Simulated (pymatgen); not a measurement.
# KSi: X-ray and neutron lines compared

KSi in the tetragonal space group I4₁/acd, a = 10.587 Å and c = 17.218 Å (computed by DFT). The two patterns below are simulations from the same structure, for X-rays of 0.3542 Å and neutrons of 1.225 Å (without magnetic scattering). The axis d doesn’t depend on the wavelength, so lines of the same planes stand at the same place.

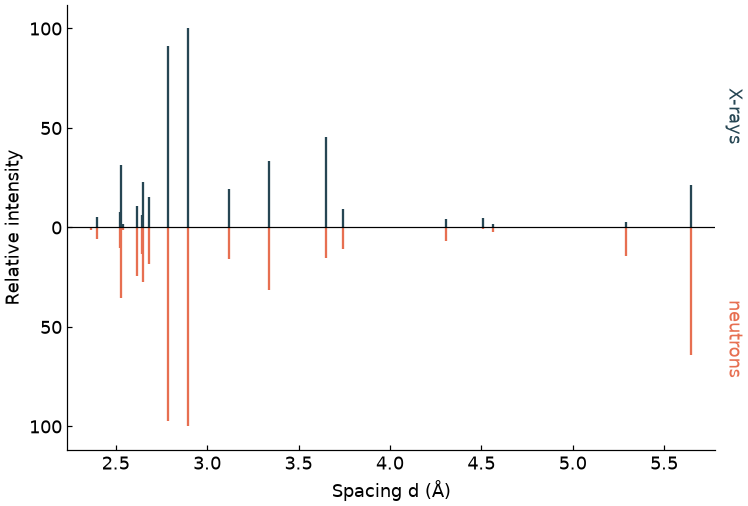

(321), at d = 2.894 Å, is the strongest line with both in the range shown. (112) goes from 22 % with X-rays to 64 % with neutrons. (213) goes from 45 % with X-rays to 15 % with neutrons. X-rays scatter from electrons, so K with 19 of them outweighs Si with 14, and the atoms' scattering falls off towards small d. Neutrons scatter from nuclei, without such a fall-off, and with scattering lengths that have nothing to do with the number of electrons: 3.7 fm for K and 4.1 fm for Si. The X-ray pattern was computed with the atoms at rest, the neutron pattern with a B factor of 0.8 Å². Both patterns are scaled to their strongest line in the range shown; lines under about 0.5 % are missing. The structure is taken as given: this run doesn't tell whether it is the form that the compound takes at room conditions.

Run times and hardware (pymatgen, KSi), all on 1 thread of Intel Xeon 6975P-C (Granite Rapids), shared host:

| run | wall time |
| --- | --- |
| X-ray powder pattern | 1.1 s |
| neutron powder pattern | 1.2 s |
